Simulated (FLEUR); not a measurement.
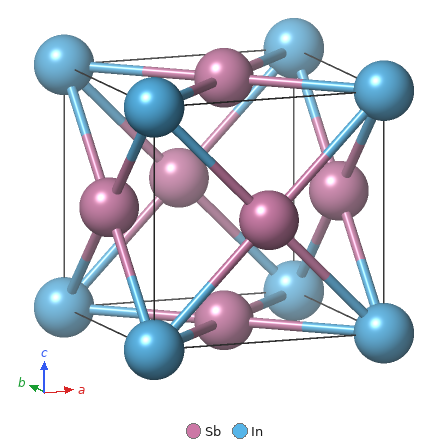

System: InSb₃, space group Pm-3m (No. 221). The picture shows the conventional cell.

Structure:
```xyz
4
Lattice="4.8064 0.0000 0.0000 0.0000 4.8064 0.0000 0.0000 0.0000 4.8064" Properties=species:S:1:pos:R:3 pbc="T T T"
Sb    2.4032    2.4032    0.0000
Sb    0.0000    2.4032    2.4032
Sb    2.4032    0.0000    2.4032
In    0.0000    0.0000    0.0000
```

Computed with FLEUR MaX-R8.1 (later development tree): all-electron LAPW DFT, no spin polarisation; energies at scaled volumes of the given cell, shape and fractions fixed, counted from the fit's minimum, third-order Birch-Murnaghan fit. Level: r2SCAN.

| setting | value |
| --- | --- |
| k mesh | 6×6×6 |
| occupations | Fermi–Dirac |
| smearing width | 0.05 eV |
| potentials | all electron |
| program settings | basis FLAPW, kmax 4.1 1/bohr |

Predict the energy against volume. The volume takes the values 26.09, 26.65, 27.76, 28.87, 29.42 Å³/atom.

A third-order Birch–Murnaghan fit gives V0 = 27.48 Å³/atom, B0 = 54 GPa and B′ = 5.0. The energy is 12.99 meV/atom at volume 26.09 Å³/atom and 20.31 meV/atom at 29.42 Å³/atom; the lowest computed point is at volume 27.76 Å³/atom (0.47 meV/atom).

| volume (Å³/atom) | energy (meV/atom) |
| --- | --- |
| 26.09 | 12.99 |
| 26.65 | 4.47 |
| 27.76 | 0.47 |
| 28.87 | 10.81 |
| 29.42 | 20.31 |

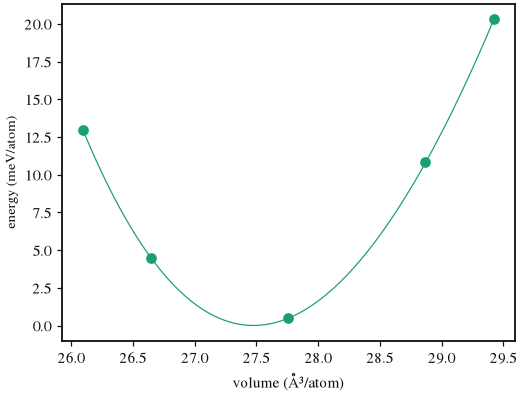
